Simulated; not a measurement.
# CH₃Cl: valence photoemission at four photon energies

CH₃Cl (space group Cmc2₁, No. 36), a = 6.501 Å, b = 5.121 Å and c = 7.652 Å. An r²SCAN calculation by the program (a plane-wave cutoff of 500 eV and 6 × 6 × 4 k-points); the density of states was taken on 10 × 10 × 6 k-points. Each shell's density of states is weighted with its atomic cross section and its angular factor (linearly polarised light, analyser at 0°) and broadened (Gaussian of 0.45 eV, Lorentzian of 0.2 eV growing by 0.03 eV per eV of depth).

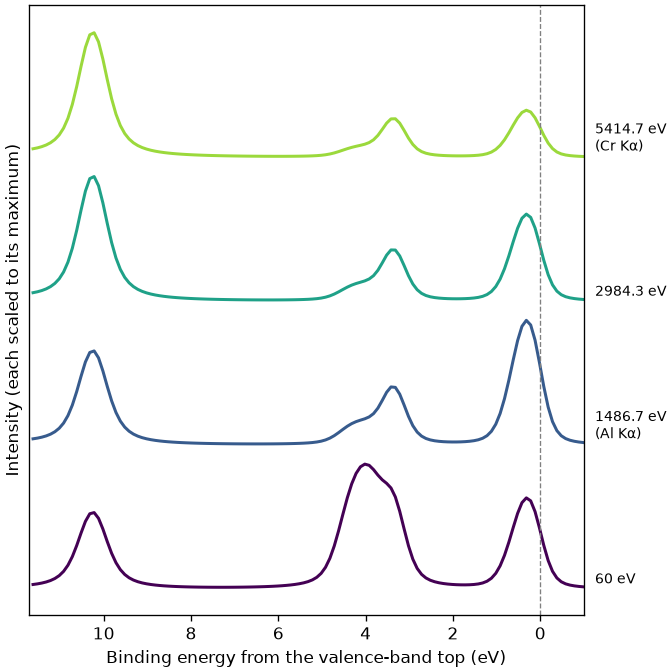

Shares of the plotted intensity:

```
    photon energy  Cl 3s (%)  Cl 3p (%)  C 2p (%)  C 2s (%)
            60 eV          6         28        43        14
1486.7 eV (Al Kα)         29         60         1        10
        2984.3 eV         46         44         0        10
5414.7 eV (Cr Kα)         61         29         0         9
```

The strongest peak in the plot lies at 4.0 eV for 60 eV photons and at 10.2 eV for 2984.3 eV photons. Cl 3s gives 6 % of the plotted intensity at 60 eV and 61 % at 5414.7 eV. Another strong line lies outside the plot: Cl 3s at 15.1 eV.

Kohn–Sham levels stand in for ionisation energies here, which is an approximation. Whether CH₃Cl takes this structure at room conditions isn't tested here.

Run time: 78 s on 2 threads of Arm Neoverse V2, shared host (SCF, bands and DOS, r2SCAN, H3CCl, 10 atoms, k-mesh 6×6×4, cutoff 500 eV, dense mesh 10×10×6).
